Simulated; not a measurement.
# Se2Cl2: single points with varied inputs

Aim: run Se2Cl2 under a spread of inputs, and see what each costs and gives.

Method: the settings change from run to run; program: unnamed code, Gaussian basis.

## (1) The molecule

The structure was relaxed beforehand with PBE0-D4 in a triple-zeta def2 set.

SMILES `Cl[Se][Se]Cl`, 4 atoms, charge 0, spin multiplicity 1.

Atoms are counted from 1 here; the program's logs count them from 0.

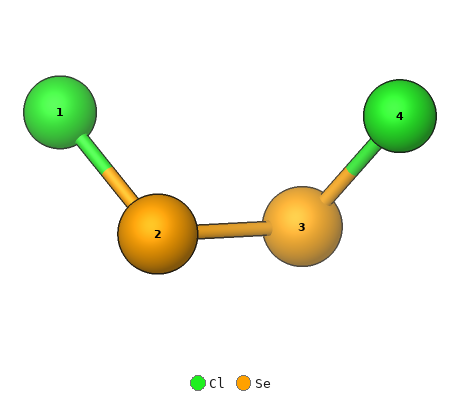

The geometry (chlorine green, selenium orange); atoms are numbered from 1 in the order of the file.

## (2) PBE0/def2-mTZVPP

Set apart from the defaults: atoms shaken by 0.03 Å, D3(BJ) dispersion, the search for lower states set to light.

in.yaml

```yaml
crystal:
  periodic: [false, false, false]
  atoms:
    - {symbol: Cl, position_ang: [0.399843, 0.120248, 2.291573]}
    - {symbol: Se, position_ang: [-1.113884, -0.198543, 0.764816]}
    - {symbol: Se, position_ang: [-0.296063, 0.773786, -1.121457]}
    - {symbol: Cl, position_ang: [0.992225, -0.801553, -2.040102]}
basis:
  gaussian: {orbitals: def2-mTZVPP}
hamiltonian: {xc: {name: PBE0}, dispersion: d3bj}
scf: {lower_state_search: light}
output: {forces: true}
```

The run is started by

```
> dft run in.yaml --threads 2 --pin off --events-out ev --progress --plain --max-ram 22528MiB --backend cpu
```

Standard output:

```text
Functional definition: PBE0
  name "PBE0"
  cite "Adamo & Barone, J. Chem. Phys. 110, 6158 (1999) doi:10.1063/1.478522"
  cite "Perdew, Burke & Ernzerhof, Phys. Rev. Lett. 77, 3865 (1996) doi:10.1103/PhysRevLett.77.3865"
  parent pbe
  parameter a = 0.25
  parameter kappa = 0.804
  parameter beta = 0.06672455060314922
  exchange = (1 - a)*pbe_x(kappa = kappa, mu = beta*pi^2/3) + a*exact_x
  correlation = pbe_c(beta = beta)
1134 factors; integrals over basis functions are off by at most 8.0e-4 eV
mean field evaluation 1: about -155721.3498 eV, gradient 1.9e1 eV
mean field evaluation 2: about -155719.9675 eV, gradient 3.0e1 eV
mean field evaluation 4: about -155722.1189 eV, gradient 7.9e-1 eV
mean field evaluation 8: about -155722.1298 eV, gradient 4.2e-2 eV
mean field -155722.12985220 eV, -5722.6827198175 hartree, gradient 3.9e-5 eV, S^2 0.000000; 0 other end points of the search recorded, 0 dependent functions left out
the calculation of the forces begins
reference -155722.12987842 eV, -5722.6827207813 hartree; 51, 51 occupied and 75, 75 virtual orbitals, 1134 factors
Total energy: -155722.28381768 eV, -5722.6883779446 hartree
Atom 0 at     0.399843     0.120248     2.291573 Å, force     0.258509     0.073400     0.282013 eV/Å
Atom 1 at    -1.113884    -0.198543     0.764816 Å, force    -0.124656     0.146160    -0.632299 eV/Å
Atom 2 at    -0.296063     0.773786    -1.121457 Å, force     0.075836    -0.492049     0.252146 eV/Å
Atom 3 at     0.992225    -0.801553    -2.040102 Å, force    -0.209689     0.272489     0.098140 eV/Å
Dipole moment:    -0.326619     0.155848    -0.015757 e Å
```

Wall time 2.8 s (2 threads of AMD EPYC 7R13, shared host).

Largest force 0.661 eV/Å, dipole 1.74 D.

## (3) B2GP-PLYP/6-31G*

Set apart from the defaults: atoms shaken by 0.15 Å, density fitting with def2-universal-jkfit, the search for lower states set to full.

in.yaml

```yaml
crystal:
  periodic: [false, false, false]
  atoms:
    - {symbol: Cl, position_ang: [0.321545, 0.347597, 2.694394]}
    - {symbol: Se, position_ang: [-1.273211, 0.070824, 0.855854]}
    - {symbol: Se, position_ang: [-0.328670, 0.683939, -1.123381]}
    - {symbol: Cl, position_ang: [0.865898, -0.703734, -2.043830]}
basis:
  gaussian: {orbitals: "6-31G*", fitting: {mean_field: def2-universal-jkfit}}
hamiltonian: {xc: {name: B2GP-PLYP}}
scf: {lower_state_search: full}
```

Same command.

Standard output:

```text
Functional definition: B2GP-PLYP
  name "B2GP-PLYP"
  cite "Karton, Tarnopolsky, Lamère, Schatz & Martin, J. Phys. Chem. A 112, 12868 (2008) doi:10.1021/jp801805p"
  cite "Becke, Phys. Rev. A 38, 3098 (1988) doi:10.1103/PhysRevA.38.3098"
  cite "Lee, Yang & Parr, Phys. Rev. B 37, 785 (1988) doi:10.1103/PhysRevB.37.785"
  parameter a = 0.65
  parameter c = 0.36
  exchange = (1 - a)*b88_x + a*exact_x
  correlation = (1 - c)*lyp_c + c*(mp2_os + mp2_ss)
788 factors; integrals over basis functions are off by at most 8.1e-2 eV
mean field evaluation 1: about -155677.7240 eV, gradient 2.1e1 eV
mean field evaluation 2: about -155677.7225 eV, gradient 2.1e1 eV
mean field evaluation 4: about -155679.4465 eV, gradient 2.0e0 eV
mean field evaluation 8: about -155679.4867 eV, gradient 4.8e-2 eV
mean field evaluation 16: about -155679.4867 eV, gradient 2.0e-4 eV
mean field -155679.48674492 eV, -5721.1156145296 hartree, gradient 4.8e-6 eV, S^2 0.000000; 0 other end points of the search recorded, 0 dependent functions left out
28 core orbitals not correlated: weight in the atoms' cores, before any rotation towards them, 1.000 or more for the frozen orbitals, at most 0.000 for the correlated occupied ones
reference -155679.48685684 eV, -5721.1156186425 hartree; 23, 23 occupied and 57, 57 virtual orbitals, 788 factors
second order -24.82711125 eV of doubles, -0.00000000 eV of singles
Total energy: -155688.42461689 eV, -5721.4440752661 hartree
```

Run time: 2.4 s. Hardware: 2 threads of AMD EPYC 7R13, shared host.

## (4) wB97X/aug-cc-pVDZ

Options: unrestricted orbitals, atoms shaken by 0.15 Å.

in.yaml

```yaml
crystal:
  periodic: [false, false, false]
  atoms:
    - {symbol: Cl, position_ang: [0.154740, -0.210773, 2.471257]}
    - {symbol: Se, position_ang: [-0.874562, -0.062428, 0.682510]}
    - {symbol: Se, position_ang: [-0.227207, 0.747631, -1.305338]}
    - {symbol: Cl, position_ang: [0.870577, -0.806212, -2.138142]}
basis:
  gaussian: {orbitals: aug-cc-pVDZ}
magnetization: {spin_polarized: true, initial_magnetization: 0}
hamiltonian: {xc: {name: wB97X}}
output: {forces: true}
```

Launched as before.

Standard output:

```text
Functional definition: wB97X
  name "wB97X"
  cite "Chai & Head-Gordon, J. Chem. Phys. 128, 084106 (2008) doi:10.1063/1.2834918"
  cite "Becke, J. Chem. Phys. 107, 8554 (1997) doi:10.1063/1.475007"
  parameter omega = 0.3/bohr
  parameter cx = 0.157706
  parameter cx1 = 0.726479
  parameter cx2 = 1.04760
  parameter cx3 = -5.70635
  parameter cx4 = 13.2794
  parameter css1 = -4.33879
  parameter css2 = 18.2308
  parameter css3 = -31.7430
  parameter css4 = 17.2901
  parameter cos1 = 2.37031
  parameter cos2 = -11.3995
  parameter cos3 = 6.58405
  parameter cos4 = -3.78132
  # The coefficients of nought are those of the uniform gas.
  exchange = spin_sum(e_x_unif_sr(omega)*poly(b97_u_x, 1 - cx, cx1, cx2, cx3, cx4)) + cx*exact_x_sr(omega)
      + exact_x_lr(omega)
  correlation = spin_sum(e_c_pw_same_spin*poly(b97_u_same, 1, css1, css2, css3, css4))
      + integral(e_c_pw_opposite_spin*poly(b97_u_opposite, 1, cos1, cos2, cos3, cos4))
1350 factors; integrals over basis functions are off by at most 4.9e-4 eV
382 factors; integrals over basis functions are off by at most 2.5e-5 eV
mean field evaluation 1: about -155743.7568 eV, gradient 1.3e1 eV
mean field evaluation 2: about -155744.2793 eV, gradient 1.0e1 eV
mean field evaluation 4: about -155744.8780 eV, gradient 5.6e-1 eV
mean field evaluation 8: about -155744.8931 eV, gradient 3.7e-2 eV
mean field evaluation 16: about -155744.8931 eV, gradient 1.0e-4 eV
mean field -155744.89309940 eV, -5723.5192537230 hartree, gradient 4.8e-5 eV, S^2 0.000000; 0 other end points of the search recorded, 0 dependent functions left out
the calculation of the forces begins
reference -155744.89304228 eV, -5723.5192516236 hartree; 51, 51 occupied and 75, 75 virtual orbitals, 1350 factors
Total energy: -155744.89304228 eV, -5723.5192516236 hartree
Atom 0 at     0.154740    -0.210773     2.471257 Å, force     2.060056     0.307154     1.904646 eV/Å
Atom 1 at    -0.874562    -0.062428     0.682510 Å, force    -3.089790    -0.649290    -1.732195 eV/Å
Atom 2 at    -0.227207     0.747631    -1.305338 Å, force    -0.128637     1.989998     0.898378 eV/Å
Atom 3 at     0.870577    -0.806212    -2.138142 Å, force     1.158371    -1.647861    -1.070828 eV/Å
Dipole moment:    -0.117066     0.143917    -0.116710 e Å
```

It took 15 s on 2 threads of AMD EPYC 7R13, shared host; peak memory 0.84 GiB.

Largest force 3.601 eV/Å, dipole 1.05 D, ⟨S²⟩ 0.000.

## (5) B2PLYP/ANO-RCC-VTZP

Options: high accuracy.

in.yaml

```yaml
crystal:
  periodic: [false, false, false]
  atoms:
    - {symbol: Cl, position_ang: [0.393259, 0.140340, 2.334853]}
    - {symbol: Se, position_ang: [-1.102778, -0.148010, 0.767158]}
    - {symbol: Se, position_ang: [-0.249327, 0.780426, -1.074856]}
    - {symbol: Cl, position_ang: [0.958846, -0.772766, -2.027155]}
basis:
  gaussian: {orbitals: ANO-RCC-VTZP}
hamiltonian: {xc: {name: B2PLYP}}
accuracy: high
output: {forces: true}
```

Launched as before.

Standard output:

```text
Functional definition: B2PLYP
  name "B2PLYP"
  cite "Grimme, J. Chem. Phys. 124, 034108 (2006) doi:10.1063/1.2148954"
  cite "Becke, Phys. Rev. A 38, 3098 (1988) doi:10.1103/PhysRevA.38.3098"
  cite "Lee, Yang & Parr, Phys. Rev. B 37, 785 (1988) doi:10.1103/PhysRevB.37.785"
  parameter a = 0.53
  parameter c = 0.27
  exchange = (1 - a)*b88_x + a*exact_x
  correlation = (1 - c)*lyp_c + c*(mp2_os + mp2_ss)
2667 factors; integrals over basis functions are off by at most 4.4e-9 eV
mean field evaluation 1: about -157328.2742 eV, gradient 1.8e1 eV
mean field evaluation 2: about -157328.5472 eV, gradient 1.8e1 eV
mean field evaluation 4: about -157329.5883 eV, gradient 1.4e0 eV
mean field evaluation 8: about -157329.6083 eV, gradient 6.1e-2 eV
mean field evaluation 16: about -157329.6083 eV, gradient 1.1e-4 eV
mean field -157329.60830816 eV, -5781.7564634863 hartree, gradient 1.4e-8 eV, S^2 0.000000; 0 other end points of the search recorded, 0 dependent functions left out
28 core orbitals not correlated: weight in the atoms' cores, before any rotation towards them, 1.000 or more for the frozen orbitals, at most 0.000 for the correlated occupied ones
reference -157329.60833151 eV, -5781.7564643444 hartree; 23, 23 occupied and 103, 103 virtual orbitals, 2667 factors
second order -27.00770862 eV of doubles, -0.00000000 eV of singles
the calculation of the forces begins
Total energy: -157336.90041284 eV, -5782.0244433904 hartree
Relativity: scalar
Atom 0 at     0.393259     0.140340     2.334853 Å, force     0.196914     0.034045     0.228366 eV/Å
Atom 1 at    -1.102778    -0.148010     0.767158 Å, force    -0.266324    -0.098407    -0.055648 eV/Å
Atom 2 at    -0.249327     0.780426    -1.074856 Å, force    -0.100380     0.269926    -0.027803 eV/Å
Atom 3 at     0.958846    -0.772766    -2.027155 Å, force     0.169790    -0.205563    -0.144915 eV/Å
Dipole moment:    -0.307342     0.143753    -0.069942 e Å
```

It took 3 min on 2 threads of AMD EPYC 7R13, shared host; peak memory 1.1 GiB.

Largest force 0.303 eV/Å, dipole 1.66 D.

## (6) B2GP-PLYP/STO-3G

Options: atoms shaken by 0.08 Å, a grid of angular degree 23, high accuracy.

in.yaml

```yaml
crystal:
  periodic: [false, false, false]
  atoms:
    - {symbol: Cl, position_ang: [0.351228, 0.318341, 2.358674]}
    - {symbol: Se, position_ang: [-1.149723, -0.010426, 0.874052]}
    - {symbol: Se, position_ang: [-0.269842, 0.833475, -1.177724]}
    - {symbol: Cl, position_ang: [0.885301, -0.871108, -2.078916]}
basis:
  gaussian: {orbitals: STO-3G, final_grid: {core_spheres: 8, valence_spheres: 7, degree: 23}}
hamiltonian: {xc: {name: B2GP-PLYP}}
accuracy: high
```

Launched as before.

Standard output:

```text
Functional definition: B2GP-PLYP
  name "B2GP-PLYP"
  cite "Karton, Tarnopolsky, Lamère, Schatz & Martin, J. Phys. Chem. A 112, 12868 (2008) doi:10.1021/jp801805p"
  cite "Becke, Phys. Rev. A 38, 3098 (1988) doi:10.1103/PhysRevA.38.3098"
  cite "Lee, Yang & Parr, Phys. Rev. B 37, 785 (1988) doi:10.1103/PhysRevB.37.785"
  parameter a = 0.65
  parameter c = 0.36
  exchange = (1 - a)*b88_x + a*exact_x
  correlation = (1 - c)*lyp_c + c*(mp2_os + mp2_ss)
828 factors; integrals over basis functions are off by at most 1.0e-8 eV
mean field evaluation 1: about -153984.9999 eV, gradient 1.3e1 eV
mean field evaluation 2: about -153985.0765 eV, gradient 1.3e1 eV
mean field evaluation 4: about -153986.2997 eV, gradient 4.9e-1 eV
mean field evaluation 8: about -153986.3030 eV, gradient 4.0e-3 eV
mean field evaluation 16: about -153986.3030 eV, gradient 2.4e-7 eV
mean field -153986.30295979 eV, -5658.8922581072 hartree, gradient 4.4e-8 eV, S^2 0.000000; 0 other end points of the search recorded, 0 dependent functions left out
28 core orbitals not correlated: weight in the atoms' cores, before any rotation towards them, 1.000 or more for the frozen orbitals, at most 0.000 for the correlated occupied ones
reference -153986.30297310 eV, -5658.8922585963 hartree; 23, 23 occupied and 3, 3 virtual orbitals, 828 factors
second order -1.91598129 eV of doubles, -0.00000000 eV of singles
Total energy: -153986.99272636 eV, -5658.9176065613 hartree
```

It took 1.1 s on 2 threads of AMD EPYC 7R13, shared host.

(Part 1 of 2 ends here.)
